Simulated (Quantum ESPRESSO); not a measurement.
## La2O3 (P-3m1): cell and dielectric tensors by ph.x

Aim: the relaxed cell of La2O3 (P-3m1) and its electronic and static dielectric tensors, which screen a charged defect from its periodic copies.

Program: Quantum ESPRESSO 7.5. Level of theory: Quantum ESPRESSO plane-wave DFT, PBEsol, GBRV 1.5 PBEsol potentials. Results are calculated unless marked as measured.

### 1. The starting structure

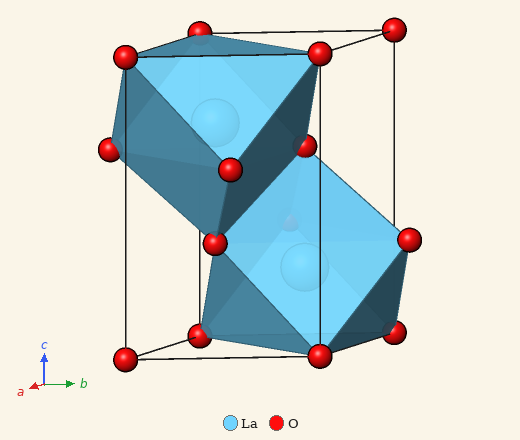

The starting structure, seen slightly off an axis (lanthanum blue, oxygen red). Bonds to atoms that aren't drawn are left out. Some periodic images of atoms are drawn too.

### 2. Relaxing cell and atoms

Linear response needs a structure at rest, so cell and atoms are relaxed first, and a last SCF run takes the basis of the final cell.

Input file pw.in:

```
&CONTROL
  calculation = 'vc-relax'
  prefix = 'pwscf'
  outdir = './tmp'
  pseudo_dir = './pseudo'
  tprnfor = .true.
  tstress = .true.
  disk_io = 'low'
  nstep = 70
  forc_conv_thr = 0.00019
  etot_conv_thr = 0.0001
/
&SYSTEM
  ibrav = 0
  nat = 5
  ntyp = 2
  ecutwfc = 40
  ecutrho = 324
  nbnd = 24
  occupations = 'fixed'
/
&ELECTRONS
  conv_thr = 5d-09
  electron_maxstep = 100
  mixing_beta = 0.5
/
&IONS
  ion_dynamics = 'bfgs'
/
&CELL
  press_conv_thr = 0.3
/
ATOMIC_SPECIES
La   138.9055 la_pbesol_v1.uspp.F.UPF
O     15.9990 o_pbesol_v1.2.uspp.F.UPF
CELL_PARAMETERS angstrom
   3.9307779000    0.0000000000    0.0000000000
  -1.9653889000    3.4041535000    0.0000000000
   0.0000000000    0.0000000000    6.1119535000
ATOMIC_POSITIONS crystal
La     0.6666666700    0.3333333300    0.7537643200
La     0.3333333300    0.6666666700    0.2462356800
O      0.6666666700    0.3333333300    0.3541093500
O      0.3333333300    0.6666666700    0.6458906500
O      0.0000000000    0.0000000000    0.0000000000
K_POINTS automatic
8 8 5 0 0 0
```

Started as:

```sh
OMP_NUM_THREADS=1 mpirun -n 4 pw.x -nk 4 -in pw.in > pw.out
```

What it wrote:

```text
[shortened: banners, details of potentials and solvers, and blank lines are left out]
     Message from routine setup:
     using ibrav=0 with symmetry is DISCOURAGED, use correct ibrav instead
     K-points division:     npool     =       4
     G-vector sticks info
     bravais-lattice index     =            0
     lattice parameter (alat)  =       7.4281  a.u.
     unit-cell volume          =     551.9049 (a.u.)^3
     number of atoms/cell      =            5
     number of atomic types    =            2
     number of electrons       =        40.00
     number of Kohn-Sham states=           24
     kinetic-energy cutoff     =      40.0000  Ry
     charge density cutoff     =     324.0000  Ry
     scf convergence threshold =      5.0E-09
     mixing beta               =       0.5000
     number of iterations used =            8  plain     mixing
     energy convergence thresh.=      1.0E-04
     force convergence thresh. =      1.9E-04
     press convergence thresh. =      3.0E-01
     Exchange-correlation= SLA  PW   PSX  PSC
                           (   1   4  10   8   0   0   0)
     nstep                     =           70
     crystal axes: (cart. coord. in units of alat)
               a(1) = (   1.000000   0.000000   0.000000 )
               a(2) = (  -0.500000   0.866025   0.000000 )
               a(3) = (   0.000000   0.000000   1.554897 )
     PseudoPot. # 1 for La read from file:
     la_pbesol_v1.uspp.F.UPF
     Pseudo is Ultrasoft + core correction, Zval = 11.0
[...]
PseudoPot. # 2 for O  read from file:
     o_pbesol_v1.2.uspp.F.UPF
     Pseudo is Ultrasoft + core correction, Zval =  6.0
[...]
atomic species   valence    mass     pseudopotential
     La               11.00   138.90550     La( 1.00)
     O                 6.00    15.99900     O ( 1.00)
     12 Sym. Ops., with inversion, found
     site n.     atom                  positions (alat units)
         1        La     tau(   1) = (   0.5000000   0.2886751   1.1720256  )
         2        La     tau(   2) = (   0.0000000   0.5773503   0.3828710  )
[...]
number of k points=    40
                       cart. coord. in units 2pi/alat
        k(    1) = (   0.0000000   0.0000000   0.0000000), wk =   0.0062500
        k(    2) = (   0.0000000   0.0000000   0.1286259), wk =   0.0125000
[...]
Dense  grid:    54367 G-vectors     FFT dimensions: (  45,  45,  72)
     Smooth grid:    18785 G-vectors     FFT dimensions: (  30,  30,  48)
     Check: negative core charge=   -0.000001
     starting charge      39.9412, renormalised to      40.0000
     Self-consistent Calculation
     iteration #  1     ecut=    40.00 Ry     beta= 0.50
     total energy              =    -301.19515743 Ry
     estimated scf accuracy    <       1.69613972 Ry
     iteration #  2     ecut=    40.00 Ry     beta= 0.50
[...]
[... 99 further cycles ...]
[...]
total energy              =    -301.89440713 Ry
     estimated scf accuracy    <          8.6E-11 Ry
     iteration # 20     ecut=    40.00 Ry     beta= 0.50
     End of self-consistent calculation
          k = 0.0000 0.0000 0.0000 (  2321 PWs)   bands (ev):
   -19.7257 -19.4495  -6.8962  -5.5538  -5.1204  -3.1381  -3.1381  -2.8757
    -2.8757  -2.7527  -1.9808   7.5579   7.5579   7.7902   7.7902   7.9282
[...]
k =-0.0000-0.0000 0.1300 (  2303 PWs)   bands (ev):
   -19.7006 -19.4767  -6.8291  -5.5541  -5.2402  -3.1159  -3.1159  -2.8987
    -2.8987  -2.6754  -1.9800   7.3878   7.3878   7.6222   7.9496   7.9496
[...]
[... the bands of further k-points are left out ...]
     highest occupied, lowest unoccupied level (ev):    10.0334   13.8950
!    total energy              =    -301.89440713 Ry
     estimated scf accuracy    <          1.9E-11 Ry
     The total energy is the sum of the following terms:
     one-electron contribution =     -23.38255287 Ry
     hartree contribution      =      38.56432460 Ry
     xc contribution           =    -119.77565871 Ry
     ewald contribution        =    -197.30052015 Ry
     convergence has been achieved in  20 iterations
     Forces acting on atoms (cartesian axes, Ry/au):
     atom    1 type  1   force =    -0.00000000   -0.00000000    0.00017956
     atom    2 type  1   force =     0.00000000    0.00000000   -0.00017956
[...]
Total force =     0.000255     Total SCF correction =     0.000002
          total   stress  (Ry/bohr**3)                   (kbar)     P=       -0.11
  -0.00000085   0.00000000   0.00000000           -0.12        0.00        0.00
   0.00000000  -0.00000085   0.00000000            0.00       -0.12        0.00
[...]
JOB DONE.
```

Run time: 3.9 min. Hardware: 4 MPI ranks of Arm Neoverse V1, shared host; peak memory 0.9 GiB; 16 min of CPU time.

The volume goes from 81.78 to 80.04 Å³, a change of -2.1 %.

### 3. Response to a field and to displacements

After an SCF run on the relaxed cell, ph.x solves the response to a uniform field (electronic tensor, Born charges) and to each displacement at the zone centre; dynmat.x imposes the sum rule and adds the polar modes' share, which gives the static tensor.

Input file pw.in:

```
&CONTROL
  calculation = 'scf'
  prefix = 'pwscf'
  outdir = './tmp'
  pseudo_dir = './pseudo'
  tprnfor = .true.
  disk_io = 'low'
/
&SYSTEM
  ibrav = 0
  nat = 5
  ntyp = 2
  ecutwfc = 40
  ecutrho = 324
  nbnd = 24
  occupations = 'fixed'
/
&ELECTRONS
  conv_thr = 5d-09
  electron_maxstep = 100
  mixing_beta = 0.5
/
ATOMIC_SPECIES
La   138.9055 la_pbesol_v1.uspp.F.UPF
O     15.9990 o_pbesol_v1.2.uspp.F.UPF
CELL_PARAMETERS angstrom
   3.9098287901    0.0000000003    0.0000000000
  -1.9549143451    3.3860110384    0.0000000000
   0.0000000000    0.0000000000    6.0461695602
ATOMIC_POSITIONS crystal
La     0.6666666700    0.3333333300    0.7545565882
La     0.3333333300    0.6666666700    0.2454434118
O      0.6666666700    0.3333333300    0.3540057593
O      0.3333333300    0.6666666700    0.6459942407
O      0.0000000000    0.0000000000    0.0000000000
K_POINTS automatic
8 8 4 0 0 0
```

Input file ph.in:

```
dielectric tensors
&INPUTPH
  prefix = 'pwscf'
  outdir = './tmp'
  tr2_ph = 1d-15
  epsil = .true.
  trans = .true.
  fildyn = 'dyn'
  alpha_mix(1) = 0.5
/
0.0 0.0 0.0
```

Input file dynmat.in:

```
&INPUT
  fildyn = 'dyn'
  asr = 'crystal'
  lperm = .true.
/
```

Started as:

```sh
OMP_NUM_THREADS=1 mpirun -n 4 pw.x -nk 4 -in pw.in > pw.out
OMP_NUM_THREADS=1 mpirun -n 4 ph.x -nk 4 -in ph.in > ph.out
OMP_NUM_THREADS=1 dynmat.x -in dynmat.in > dynmat.out
```

What it wrote:

```text
[shortened: banners, details of potentials and solvers, and blank lines are left out]
[banner, memory and clock lines left out]
     ./tmp/pwscf.save/
     IMPORTANT: XC functional enforced from input :
     Exchange-correlation= PBESOL
                           (   1   4  10   8   0   0   0)
     Any further DFT definition will be discarded
     Please, verify this is what you really want
     G-vector sticks info
     Check: negative core charge=   -0.000001
     Number and degeneracy of irreps per q-point
       N         xq(1)         xq(2)         xq(3)   N irreps
       1   0.000000000   0.000000000   0.000000000      10
        1   1   2   2   1   1   1   2   2   2
     Calculation of q =    0.0000000   0.0000000   0.0000000
     dielectric tensors
     bravais-lattice index     =            0
     lattice parameter (alat)  =       7.3885  a.u.
     unit-cell volume          =     540.1608 (a.u.)^3
     number of atoms/cell      =            5
     number of atomic types    =            2
     kinetic-energy cut-off    =      40.0000  Ry
     charge density cut-off    =     324.0000  Ry
     convergence threshold     =      1.0E-15
     beta                      =       0.5000
     number of iterations used =            4
     Exchange-correlation= PBESOL
                           (   1   4  10   8   0   0   0)
     crystal axes: (cart. coord. in units of alat)
               a(1) = (  1.0000  0.0000  0.0000 )
               a(2) = ( -0.5000  0.8660  0.0000 )
               a(3) = (  0.0000  0.0000  1.5464 )
     Atoms inside the unit cell:
     site n.  atom      mass           positions (alat units)
        1  La    138.9055   tau(    1) = (    0.50000    0.28868    1.16685  )
        2  La    138.9055   tau(    2) = (    0.00000    0.57735    0.37955  )
        3  O      15.9990   tau(    3) = (    0.50000    0.28868    0.54744  )
        4  O      15.9990   tau(    4) = (    0.00000    0.57735    0.99897  )
        5  O      15.9990   tau(    5) = (    0.00000    0.00000    0.00000  )
     Computing dynamical matrix for
                    q = (   0.0000000   0.0000000   0.0000000 )
     13 Sym.Ops. (with q -> -q+G )
     G cutoff =  448.0211  (  53057 G-vectors)     FFT grid: ( 45, 45, 72)
     G cutoff =  221.2450  (  18509 G-vectors)  smooth grid: ( 30, 30, 48)
     number of k points=    35
                       cart. coord. in units 2pi/alat
        k(    1) = (   0.0000000   0.0000000   0.0000000), wk =   0.0078125
[... left out ...]
     PseudoPot. # 1 for La read from file:
     la_pbesol_v1.uspp.F.UPF
     Pseudo is Ultrasoft + core correction, Zval = 11.0
[...]
PseudoPot. # 2 for O  read from file:
     o_pbesol_v1.2.uspp.F.UPF
     Pseudo is Ultrasoft + core correction, Zval =  6.0
[...]
Mode symmetry, D_3d (-3m)  point group:
     Electric field:
     Dielectric constant
     Born effective charges as d Force / d E
     Atomic displacements:
     There are   10 irreducible representations
     Representation     1      1 modes -  To be done
     Representation     2      1 modes -  To be done
     Representation     3      2 modes -  To be done
[... left out ...]
      Ez  (       -0.00000       -0.00000       -2.55737 )
           atom    5  O     Mean Z*:       -2.67014
      Ex  (       -2.71807        0.00000        0.00000 )
      Ey  (        0.00000       -2.71807        0.00000 )
      Ez  (       -0.00000        0.00000       -2.57429 )
          Effective charges Sum: Mean:        0.00772
              0.00759        0.00000       -0.00000
[... left out ...]
          Effective charges (d Force / dE) in cartesian axis with asr applied:
           atom    1  La    Mean Z*:        4.09011
      E*x (        4.21171       -0.00000       -0.00000 )
      E*y (       -0.00000        4.21171       -0.00000 )
      E*z (       -0.00000       -0.00000        3.84691 )
           atom    2  La    Mean Z*:        4.09011
      E*x (        4.21171       -0.00000       -0.00000 )
      E*y (       -0.00000        4.21171       -0.00000 )
      E*z (       -0.00000       -0.00000        3.84691 )
           atom    3  O     Mean Z*:       -2.75426
      E*x (       -2.85192        0.00000        0.00000 )
      E*y (        0.00000       -2.85192        0.00000 )
      E*z (        0.00000        0.00000       -2.55896 )
           atom    4  O     Mean Z*:       -2.75426
      E*x (       -2.85192        0.00000        0.00000 )
      E*y (        0.00000       -2.85192        0.00000 )
      E*z (       -0.00000        0.00000       -2.55896 )
           atom    5  O     Mean Z*:       -2.67169
      E*x (       -2.71959        0.00000        0.00000 )
      E*y (        0.00000       -2.71959        0.00000 )
      E*z (        0.00000        0.00000       -2.57589 )
     Representation #   1 mode #   1
     Self-consistent Calculation
[... left out ...]
     Self-consistent Calculation
[... left out ...]
     Self-consistent Calculation
[... left out ...]
          Dielectric constant in cartesian axis
          (       4.877594076      -0.000000057      -0.000000000 )
          (      -0.000000057       4.877594117       0.000000000 )
          (       0.000000000      -0.000000000       4.807244871 )
[... left out ...]
     freq (    1) =       0.184231 [THz] =       6.145285 [cm-1]
     freq (    2) =       0.184231 [THz] =       6.145285 [cm-1]
     freq (    3) =       0.226007 [THz] =       7.538793 [cm-1]
     freq (    4) =       3.115668 [THz] =     103.927504 [cm-1]
     freq (    5) =       3.115668 [THz] =     103.927505 [cm-1]
     freq (    6) =       5.651165 [THz] =     188.502564 [cm-1]
     freq (    7) =       5.651165 [THz] =     188.502567 [cm-1]
     freq (    8) =       5.769007 [THz] =     192.433370 [cm-1]
     freq (    9) =       5.878668 [THz] =     196.091250 [cm-1]
     freq (   10) =      10.968195 [THz] =     365.859604 [cm-1]
     freq (   11) =      10.968195 [THz] =     365.859610 [cm-1]
     freq (   12) =      11.741519 [THz] =     391.654924 [cm-1]
     freq (   13) =      11.969842 [THz] =     399.270963 [cm-1]
     freq (   14) =      11.969843 [THz] =     399.270969 [cm-1]
     freq (   15) =      13.165662 [THz] =     439.159218 [cm-1]
[... left out ...]
     freq (   1-   2) =          6.1  [cm-1]   --> E_u  L_3'       I
     freq (   3-   3) =          7.5  [cm-1]   --> A_2u L_2'       I
     freq (   4-   5) =        103.9  [cm-1]   --> E_g  L_3        R
     freq (   6-   7) =        188.5  [cm-1]   --> E_u  L_3'       I
     freq (   8-   8) =        192.4  [cm-1]   --> A_1g L_1        R
     freq (   9-   9) =        196.1  [cm-1]   --> A_2u L_2'       I
     freq (  10-  11) =        365.9  [cm-1]   --> E_u  L_3'       I
     freq (  12-  12) =        391.7  [cm-1]   --> A_1g L_1        R
     freq (  13-  14) =        399.3  [cm-1]   --> E_g  L_3        R
     freq (  15-  15) =        439.2  [cm-1]   --> A_2u L_2'       I
```

Elapsed: 14 min, on 4 MPI ranks; peak memory 0.83 GiB; 54 min of CPU time.

dynmat.x ends with

```
# mode   [cm-1]    [THz]      IR
    1     -0.00   -0.0000    0.0000
    2     -0.00   -0.0000    0.0000
    3      0.00    0.0000    0.0000
    4    103.93    3.1157    0.0000
    5    103.93    3.1157    0.0000
    6    188.79    5.6598   23.7130
    7    188.79    5.6598   23.7130
    8    192.43    5.7690    0.0000
    9    195.65    5.8655   30.4645
   10    365.51   10.9577   16.3024
   11    365.51   10.9577   16.3024
   12    391.65   11.7415    0.0000
   13    399.27   11.9698    0.0000
   14    399.27   11.9698    0.0000
   15    439.02   13.1614    2.9053

Electronic dielectric permittivity tensor (relative, adimensional)
         4.877594   -0.000000    0.000000
        -0.000000    4.877594   -0.000000
        -0.000000    0.000000    4.807245

 ... with zone-center polar mode contributions
        25.857027   -0.000000    0.000000
        -0.000000   25.857026   -0.000000
         0.000000   -0.000000   26.414788
```

Electronic dielectric tensor:

```
4.88 0.00 0.00
0.00 4.88 0.00
0.00 0.00 4.81
```

Static dielectric tensor:

```
25.86  0.00  0.00
 0.00 25.86  0.00
 0.00  0.00 26.41
```

Optical modes at the zone centre without the long-range field (cm⁻¹): 104, 104, 189, 189, 192, 196, 366, 366, 392, 399, 399, 439.

### 4. Results

```yaml
electronic_dielectric_constant_mean: 4.85
static_dielectric_constant_mean: 26.04
lowest_optical_mode: 104 cm⁻¹
highest_optical_mode_without_the_long_range_field: 439 cm⁻¹
```

**Reading.** The electrons alone screen by 4.85 on average and the ions raise this to 26.04, so the ions give 81 % of the static constant. All optical modes are real, so the cell is stable against zone-centre distortions; other wavevectors weren't tested. A semilocal functional tends to give too large an electronic constant, the mesh wasn't converged for it, and all is harmonic and at 0 K.

[Logs are printed without paths, hosts, clocks, repeated set-up lines and the standing remarks that a program may print on its own settings, such as how far it seeks lower states.]

[Hosts, paths, dates, database ids (printed as entryN), source tags and the programs' standing remarks are cut or masked in the printed files.]
